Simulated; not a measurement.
# An interface of Fe on GaAs, part 2 of 3

Aim: for GaAs, strain Fe to the base's plane, then build the interface, and read its line-up and energy.

DFT r2SCAN, scalar-relativistic, plane waves, PAW.

### 5 Changed: n_extra_bands 4

Contents of input.yaml:

```yaml
crystal:
  lattice:
    - [4.006552744, 1.514e-07, 0.0014493342]
    - [-2.0032762409, 3.4697765335, -0.0014493341]
    - [-2.0029727789, 1.156416873, 0.8337578488]
  atoms:
    - { symbol: Fe, position: [0.0, 0.0, 0.0], spin: 3.09 }
basis:
  ecutwfc: 500
kpoints:
  mp_grid: { grid: [9, 9, 40] }
hamiltonian:
  xc: r2scan
scf:
  occupations: { method: gaussian, width: 0.1 }
  n_extra_bands: 4
output:
  forces: true
  eigenvalues: true
  stress: true
magnetization:
  spin_polarized: true
```

The run is started by

```sh
$ dft run input.yaml --threads 8 --pin off --max-ram 20480MiB --backend cpu --events-out ev --progress --plain --runs-dir out
```

The log of the run:

```text
Warning: the band count 12 (scf.n_extra_bands) hosts the net moment |M| = 3.0900 μB (N_el = 16) but caps the reachable moment at 2·n_bands − N_el = 8.0000 μB, below the 14 bands that the automatic rule leaves for it — a moment growing past the seed, or the majority channel's smearing tail, pins there with fewer empty majority states than that count leaves; raise or omit scf.n_extra_bands unless the cap is intended
Warning: RAYON_NUM_THREADS=8 ignored (pool sized by the plan → 8); use --threads N
basis.fft_grid_basis auto: the FFT boxes are laid along the combinations [[1, 0, 1], [0, 1, -1], [0, 0, 1]] of the cell's own vectors, 2.460, 2.460 and 2.459 Å long. The dense box has 18×18×18 points. Along the cell's own vectors, as sized, it would have 30×30×18, 2.78 times as many. basis.fft_grid_basis: typed keeps the cell's own vectors: state it where this run's energies or levels are differenced outside the engine with another run's, or held beside a run that keeps those vectors.
scf.n_extra_bands = 4 over 8 filled bands (N_el = 16.0): the run solves 12 bands
Engine: dft, x86_64-unknown-linux-gnu
Pseudopotentials: kind: paw
Pseudopotential: Fe, paw, valence charge 16, recommended cutoff 500 eV (meta_gga), Fe.paw
Functional definition: r2SCAN
  parameter k0 = 0.174
  parameter k1 = 0.065
  parameter a1 = 4.9479
  exchange = r2scan_x(k0 = k0, k1 = k1, a1 = a1)
  correlation = r2scan_c
Crystal: 1 atoms, lattice volume = 11.604 Å³
Basis set: ecut = 500 eV, 321 PW (Γ), FFT grids on a1+a3, a2−a3, a3, exchange–correlation on 72×72×72 points (64 copies of the dense FFT grid, shifted against one another)
Bands: 12, of which v1, the nominal top of the filled ones, is band 8 counted from 1 (7 counted from 0)
Symmetry: 4 space group operations
Space group: C2/m (ITA 12), of the structure as read, at distance tolerance 2.3e-5 Å
Magnetic group: BNS 12.58 (UNI 65), of the structure as read, at distance tolerance 2.3e-5 Å
k-points: 905 of 3240
Non-local potential: Fe, projectors of the file, l = 0: 3, l = 1: 2, l = 2: 3, l = 3: 1
PAW form: soft (Blöchl's): semilocal exchange-correlation on the pseudo side does not see the compensation charge
PAW frozen core: Fe, regenerated for the run's functional (the file was generated under x = pbe(κ = 0.804, μ = 0.2195149727645171), c = pbe(β = 0.06672455060314922))
PAW one-centre angular grid: Fe, 590 points (default); XC on 160 Gauss nodes
Initial density: superposition of atomic densities (chi_scale 0.1, normalization cell)
Starting moments: Σ|m| = 3.09 μB on 1 of 1 site
Initial wavefunctions: pseudopotential atomic-orbital guess
Functional: x = r2scan, c = r2scan; τ floored in thin density (d = 2e-4 eV/Å³)
SCF iter   1: F=—  HF=-4485.553961 eV  |F-HF|=—  |Δ(HF+E_count)|=         —  Δρ=7.79e-2 (↑3.49e-2 ↓7.79e-2)  dr2=9.27e-1  dr2_τ=5.39e-3  dr2_m=7.88e-2  M=2.791 μB ∫|m|=2.882 μB  β_m=1.00  ethr=3.10e-3  ⟨swp⟩=4.4  Hψ=106797  notcnv=0
Mixer restart at iter 1: flushing history
preconditioner: auto → none  [metal: Δε(μ)=0.001 eV  Ē_g=10.787 eV  σ=0.100 eV  W_gap=0.01  n_scr=0 (ndim 8)  ℏωp=30.8 eV  f_vac=0.000  D(μ)=0.78/eV (n_scr^D=12)]
SCF iter   2: F=—  HF=-4485.395509 eV  |F-HF|=—  |Δ(HF+E_count)|=   1.58e-1  Δρ=2.40e-2 (↑2.40e-2 ↓1.52e-2)  dr2=1.13e-2  dr2_τ=2.70e-3  dr2_m=3.36e-2  M=2.736 μB ∫|m|=2.970 μB  β_m=1.00  ethr=3.10e-3  ⟨swp⟩=2.9  Hψ=53225  notcnv=0  defer=1018  κ⁻¹=1.0e0(r=1)
SCF iter   3: F=—  HF=-4485.575462 eV  |F-HF|=—  |Δ(HF+E_count)|=         —  Δρ=7.29e-3 (↑6.66e-3 ↓7.29e-3)  dr2=5.38e-3  dr2_τ=2.90e-4  dr2_m=5.83e-4  M=2.694 μB ∫|m|=2.972 μB  β_m=1.00  ethr=7.07e-5  ⟨swp⟩=2.4  Hψ=44801  notcnv=0  defer=1018
Mixer restart at iter 3: flushing history
SCF iter   4: F=—  HF=-4485.708758 eV  |F-HF|=—  |Δ(HF+E_count)|=   1.33e-1  Δρ=5.64e-3 (↑4.91e-3 ↓5.64e-3)  dr2=4.03e-3  dr2_τ=1.85e-4  dr2_m=7.42e-5  M=2.678 μB ∫|m|=2.974 μB  β_m=1.00  ethr=3.36e-5  ⟨swp⟩=2.0  Hψ=43561  notcnv=0  defer=1013  κ⁻¹=1.0e0(r=1)
SCF iter   5: F=—  HF=-4485.823654 eV  |F-HF|=—  |Δ(HF+E_count)|=   1.15e-1  Δρ=4.04e-3 (↑3.08e-3 ↓4.04e-3)  dr2=2.40e-3  dr2_τ=8.12e-5  dr2_m=7.56e-5  M=2.663 μB ∫|m|=2.971 μB  β_m=1.00  ethr=2.52e-5  ⟨swp⟩=2.1  Hψ=42198  notcnv=0  defer=1011  κ⁻¹=9.7e-2(r=2)
SCF iter   6: F=—  HF=-4485.887514 eV  |F-HF|=—  |Δ(HF+E_count)|=   6.39e-2  Δρ=1.59e-3 (↑1.42e-3 ↓1.59e-3)  dr2=6.50e-4  dr2_τ=5.47e-6  dr2_m=2.31e-5  M=2.645 μB ∫|m|=2.959 μB  β_m=1.00  ethr=1.50e-5  ⟨swp⟩=2.0  Hψ=43594  notcnv=0  defer=1010  κ⁻¹=1.6e-2(r=3)
SCF iter   7: F=—  HF=-4485.890922 eV  |F-HF|=—  |Δ(HF+E_count)|=   3.41e-3  Δρ=6.20e-4 (↑5.04e-4 ↓6.20e-4)  dr2=3.43e-5  dr2_τ=2.15e-6  dr2_m=1.53e-5  M=2.636 μB ∫|m|=2.954 μB  β_m=1.00  ethr=4.06e-6  ⟨swp⟩=2.0  Hψ=41646  notcnv=0  defer=1010  κ⁻¹=1.3e-2(r=4)
SCF iter   8: F=—  HF=-4485.891281 eV  |F-HF|=—  |Δ(HF+E_count)|=   3.59e-4  Δρ=2.65e-4 (↑2.04e-4 ↓2.65e-4)  dr2=7.36e-6  dr2_τ=9.88e-8  dr2_m=1.16e-6  M=2.637 μB ∫|m|=2.955 μB  β_m=1.00  ethr=2.15e-7  ⟨swp⟩=2.1  Hψ=39806  notcnv=0  defer=1008  κ⁻¹=4.2e-3(r=5)
SCF iter   9: F=—  HF=-4485.891500 eV  |F-HF|=—  |Δ(HF+E_count)|=   2.19e-4  Δρ=7.21e-5 (↑6.61e-5 ↓7.21e-5)  dr2=4.65e-7  dr2_τ=1.82e-8  dr2_m=2.70e-8  M=2.636 μB ∫|m|=2.954 μB  β_m=1.00  ethr=4.60e-8  ⟨swp⟩=2.0  Hψ=36662  notcnv=0  defer=1008  κ⁻¹=6.4e-5(r=6)
SCF iter  10: F=—  HF=-4485.891518 eV  |F-HF|=—  |Δ(HF+E_count)|=   1.80e-5  Δρ=4.69e-5 (↑4.69e-5 ↓4.06e-5)  dr2=9.80e-8  dr2_τ=3.50e-9  dr2_m=9.46e-8  M=2.636 μB ∫|m|=2.954 μB  β_m=1.00  ethr=2.91e-9  ⟨swp⟩=2.0  Hψ=36430  notcnv=0  defer=1008  κ⁻¹=1.1e-5(r=7)
SCF iter  11: F=—  HF=-4485.891521 eV  |F-HF|=—  |Δ(HF+E_count)|=   3.05e-6  Δρ=1.65e-5 (↑1.21e-5 ↓1.65e-5)  dr2=2.63e-8  dr2_τ=7.63e-10  dr2_m=1.71e-9  M=2.636 μB ∫|m|=2.953 μB  β_m=1.00  ethr=6.12e-10  ⟨swp⟩=2.1  Hψ=36558  notcnv=0  defer=1008  κ⁻¹=8.1e-6(r=8)
SCF iter  12: F=—  HF=-4485.891521 eV  |F-HF|=—  |Δ(HF+E_count)|=   1.87e-7  Δρ=8.97e-6 (↑8.97e-6 ↓8.17e-6)  dr2=6.57e-9  dr2_τ=1.35e-10  dr2_m=9.19e-10  M=2.636 μB ∫|m|=2.953 μB  β_m=1.00  ethr=1.64e-10  ⟨swp⟩=2.0  Hψ=36254  notcnv=0  defer=1008  κ⁻¹=6.1e-7(r=8)
SCF iter  13: F=—  HF=-4485.891521 eV  |F-HF|=—  |Δ(HF+E_count)|=   3.34e-8  Δρ=4.62e-6 (↑3.86e-6 ↓4.62e-6)  dr2=1.43e-9  dr2_τ=4.47e-11  dr2_m=4.05e-10  M=2.636 μB ∫|m|=2.953 μB  β_m=1.00  ethr=4.11e-11  ⟨swp⟩=2.0  Hψ=35980  notcnv=0  defer=1008  κ⁻¹=5.3e-7(r=8)
SCF iter  14: F=-4485.891521 eV  HF=-4485.891521 eV  |F-HF|=1.15e-9  |Δ(HF+E_count)|=   3.82e-8  Δρ=2.26e-6 (↑2.26e-6 ↓1.90e-6)  dr2=1.24e-9  dr2_τ=4.21e-12  dr2_m=7.23e-12  M=2.636 μB ∫|m|=2.953 μB  ethr=8.92e-12  ⟨swp⟩=4.2  Hψ=82292  notcnv=0
SCF 1 converged in 14 iterations: F = -4485.891521 eV  dr2 = 1.24e-9
this state was not tested for a lower state beside it, because the mixer in use, unlike msr1, does not test its closes by its own steps (another_mixer; see scf.mixing.algorithm and scf.lower_state_search)
SCF converged after 14 iterations
Magnetization: 2.6355 μB (9.3178 up, 6.6822 down)
Absolute magnetization: 2.9541 μB (∫|ρ↑−ρ↓|, with the PAW one-centre terms)
Spin contamination: 0.1187 ħ² per cell (⟨S²⟩ above its minimum at these occupations)
Per-site moments (μB) at R_I (Å): [(2.7860720014023537, 1.014142142358375)]
Free energy (F): -4485.891521 eV
Harris-Foulkes:  -4485.891521 eV  (|F-HF|=1.15e-9)
Internal energy: -4485.888305 eV  (E = F + TS)
E sigma→0 (E₀):  -4485.889913 eV
Entropy (-TS):   -0.003217 eV (-3.217 meV/atom)
Fermi energy:    18.010686 eV
--- Per-component energies (eV) ---
  E_band       = -240.257095
  E_kinetic    = 349.050346
  E_local      = -2093.336924  (includes V_loc(G=0)·N_el)
  E_nonlocal   = 223.170085
  E_hartree    = 879.263971
  E_xc         = -113.032173
  E_vxc        = -167.790306  (∫ρ·V_xc dr)
  E_paw        = -1379.281905  (= ΣΔE_a)
  E_vpaw       = -321.953055  (= ΣTr[D̂ρ^β])
  E_aug_tail   = 0.000258  (compensation charges beyond the density's cutoff)
  E_vtau       = 12.072549  (kinetic-family band-sum trace: ∫τ·v_τ [+ j·A + Jᵃ·Aᵃ] dr)
  E_ewald      = -2351.432488
  E_core_change = -0.289475  (= ΣΔE_core)
  E_smearing   = -0.003217  (= −TS)
  E_closure    = 0.000000  (closes the sum)
  Σ components = -4485.891521   (vs F -4485.891521, Δ=0.00e0)
--- Forces (eV/Å), atoms counted from 1 ---
  atom   1  Fe     0.00000000     0.00000000     0.00000000
  max |Σ_I F_I| component: 0.00e0 eV/Å
--- Stress (GPa, compression-positive) ---
        4.140711      -0.049608       0.006300
       -0.049608       4.083430      -0.003638
        0.006288      -0.003630       0.004005
  P = ⅓ Tr σ = 2.7427 GPa (27.427 kbar)
--- Band table (eV; the first three rows and the last of 1810) ---
  k-point 0 ↑: bands = ["-74.1032", "-38.6023", "-38.5460", "-38.5429", "9.3772", "14.9268", "14.9284", "15.0438", "16.2035", "16.2060", "42.8721", "42.8925"]
  k-point 1 ↑: bands = ["-74.1009", "-38.6163", "-38.5478", "-38.5448", "9.5310", "14.8973", "14.8991", "15.1323", "16.1918", "16.1942", "42.1184", "42.1385"]
  k-point 2 ↑: bands = ["-74.0942", "-38.6550", "-38.5535", "-38.5504", "9.9807", "14.8056", "14.8077", "15.3968", "16.1710", "16.1728", "40.3570", "40.3761"]
  k-point 904 ↓: bands = ["-69.7209", "-34.7045", "-34.4826", "-34.3048", "15.1527", "16.9543", "17.1655", "20.3368", "21.0153", "23.1461", "27.4725", "32.1848"]
```

It took 76 s on 8 threads of Intel Xeon at 2.50GHz (Skylake/Cascade Lake), shared host; peak memory 0.66 GiB.

| run | ending | energy change | pressure (GPa) | gap (eV) | abs. moment (μB) | force (eV/Å) | cycles | time |
| --- | --- | --- | --- | --- | --- | --- | --- | --- |
| step 4 | converged | 0 | 2.7 | 0.00 | 2.95 | 0.00 | - | 2.8 min |
| variant | converged | 0.0 meV/atom | 2.7 | 0.00 | 2.95 | 0.00 | 14 | 76 s |

Same state: the changed band count leaves the energy within 0.5 meV/atom.

The pressure that remains comes from the held plane.

### 6 Single point of the strained film

Contents of input.yaml:

```yaml
crystal:
  lattice:
    - [4.006552744, 1.514e-07, 0.0014493342]
    - [-2.0032762409, 3.4697765335, -0.0014493341]
    - [-2.0029727789, 1.156416873, 0.8337578488]
  atoms:
    - { symbol: Fe, position: [0.0, 0.0, 0.0], spin: 3.06 }
basis:
  ecutwfc: 500
kpoints:
  mp_grid: { grid: [9, 9, 40] }
hamiltonian:
  xc: r2scan
scf:
  occupations: { method: gaussian, width: 0.1 }
output:
  forces: true
  stress: true
  eigenvalues: true
  populations: true
magnetization:
  spin_polarized: true
```

The run is started by

```sh
$ dft run input.yaml --threads 8 --pin off --max-ram 20480MiB --backend cpu --events-out ev --progress --plain --runs-dir out
```

The log of the run, cut to the lines that bear on the results:

```text
Warning: RAYON_NUM_THREADS=8 ignored (pool sized by the plan → 8); use --threads N
[...]
[... 3 set-up lines as earlier in the session ...]
[...]
Crystal: 1 atoms, lattice volume = 11.604 Å³
Basis set: ecut = 500 eV, 321 PW (Γ), FFT grids on a1+a3, a2−a3, a3, exchange–correlation on 72×72×72 points (64 copies of the dense FFT grid, shifted against one another)
[...]
        4.140495      -0.049626       0.006300
       -0.049626       4.083192      -0.003637
        0.006291      -0.003632       0.003831
  P = ⅓ Tr σ = 2.7425 GPa (27.425 kbar)
--- Band table (eV; the first three rows and the last of 1810) ---
  k-point 0 ↑: bands = ["-74.1032", "-38.6023", "-38.5459", "-38.5429", "9.3772", "14.9268", "14.9284", "15.0438", "16.2035", "16.2061", "42.8721", "42.8925", "43.4687", "48.4716"]
[...]
--- Löwdin populations: 1 site ---
  site symbol       q [e]    m [muB]
     0     Fe     15.7373     2.7872
  spilling = 0.016418 (of n_electrons = 16.000000)
```

Wall time 49 s (8 threads of Intel Xeon at 2.50GHz (Skylake/Cascade Lake), shared host); peak memory 0.7 GiB.

### 7 A run with other settings

Edit input.yaml of step 6 so:

```diff
@@ -8,3 +8,3 @@
 basis:
-  ecutwfc: 500
+  ecutwfc: "20 eV"
 kpoints:
@@ -15,7 +15,7 @@
   occupations: { method: gaussian, width: 0.1 }
+  max_iter: 80
 output:
   forces: true
+  eigenvalues: true
   stress: true
-  eigenvalues: true
-  populations: true
 magnetization:
```

The run is started by

```sh
$ dft run input.yaml --threads 8 --pin off --max-ram 20480MiB --backend cpu --events-out ev --progress --plain --runs-dir out
```

The log of the run:

```text
Error: inconsistent input (basis.ecutwfc, kpoints): the smallest per-k basis holds n_pw = 1 plane waves (k-point 0, counted from 0 among those solved) but the deck needs at least 10 band(s) per channel, and no run solves more bands than the smallest per-k basis has plane waves; raise basis.ecutwfc until the smallest per-k basis, which caps the automatic band count, holds at least 10 plane waves
```

Wall time 0.38 s (8 threads of Intel Xeon at 2.50GHz (Skylake/Cascade Lake), shared host); peak memory 0.083 GiB.

### 8 Reading the log

The program refused the input before any cycle. Its message: «inconsistent input (basis.ecutwfc, kpoints): the smallest per-k basis holds n_pw = 1 plane waves (k-point 0, counted from 0 among those solved) but the deck needs at least 10 band(s) per channel ...»

In the input, basis.ecutwfc is 20 eV. With so few plane waves the basis is incomplete by a wide margin. At this value the smallest basis holds 1 plane waves, fewer than the 10 bands to be solved.

Fix: set basis.ecutwfc to 500.

### 9 The interface cell

8 atoms of Fe (111) lie on 6 atoms of GaAs (111), repeated as a superlattice. The planes that meet are Ga and Fe at one interface, As and Fe at the other. The film is shifted by (0, 0) of the plane's vectors.

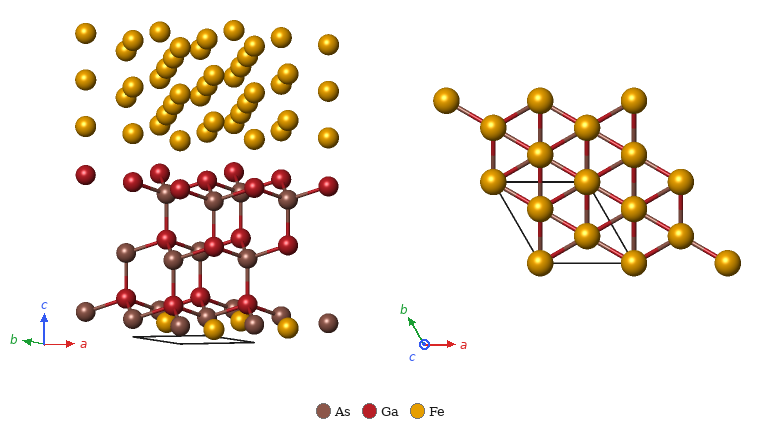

The stack as built, seen from the side (left, normal up) and from above (right); arsenic brown, gallium red, iron amber. 2×2 surface cells are drawn, with atoms on the cell's edges repeated; the outline under the slab is one cell, and the vacuum is left out.

[end of part 2 of 3]
